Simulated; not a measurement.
# Dielectric function of TlBr

TlBr in the cubic space group Pm3̄m; a = 3.980 Å. The response was computed with PBEsol, for independent particles, on a mesh of 8 × 8 × 8 k-points with the bands interpolated in between, with Gaussian lines of 0.17 eV full width.

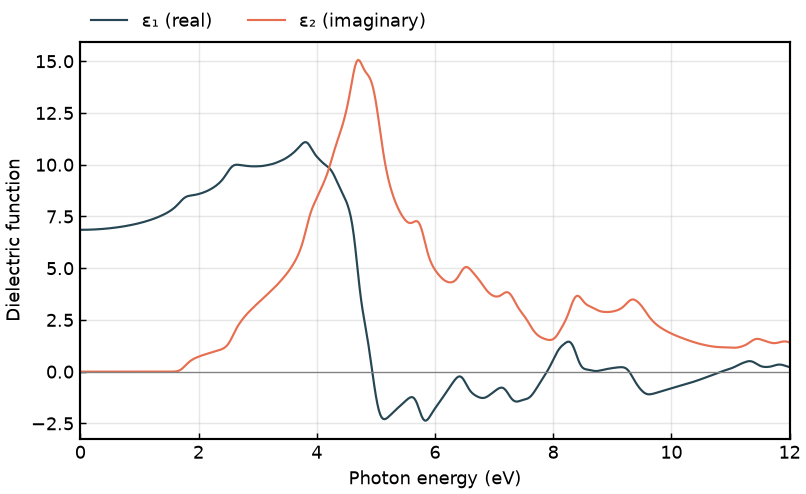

**What refractive index does the plot give for light well below the gap?** √6.85 = 2.62.

**At which photon energy is ε₂ largest?** At 4.7 eV.

The attraction between electron and hole is left out; it would move strength to lower energies. Local fields are left out too. PBEsol as a rule gives too small a gap, while the missing spin–orbit coupling, sizeable for Tl, as a rule widens it.

Measured cost: 11 s on 4 threads of Intel Xeon at 2.50GHz (Skylake/Cascade Lake), shared host (SCF, optical response and bands, PBEsol, TlBr, 2 atoms, k-mesh 6×6×6, cutoff 420 eV, dense mesh 8×8×8).
